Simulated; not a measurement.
# Relaxation around Lu on the Al site in AlP

Lu on the Al site in AlP, a crystal with space group F4̄3m: charge state +1, in a supercell of 54 atoms whose total spin moment was set to 1 μB. The atoms were relaxed with r²SCAN.

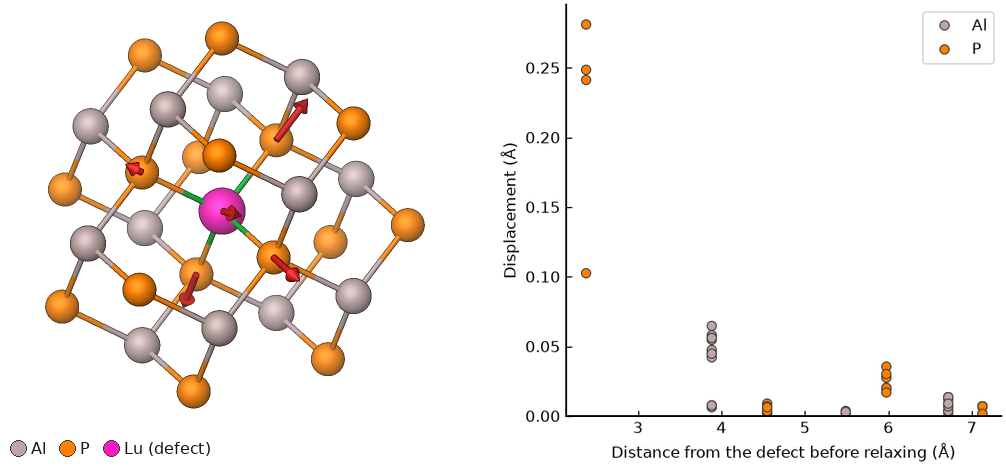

Left: the surroundings of the defect before relaxing, with arrows 5 times as long as the displacements. Right: how far each other atom moves.

The nearest neighbours of the Lu atom are four P. Their distance from it grows from 2.37 to 2.59 Å on average. Lu itself leaves the site's centre by 0.12 Å. The largest displacement of another atom is 0.28 Å; beyond 5.8 Å, half the shortest distance between a defect and its periodic image, no atom moves by more than 0.04 Å.

Measured cost: 15 min on 4 threads of Arm Neoverse V1, shared host (relaxation of atoms, r2SCAN, spin-polarised, LuAl26P27, 54 atoms, charge +1, k-mesh 2×2×2, cutoff 500 eV).
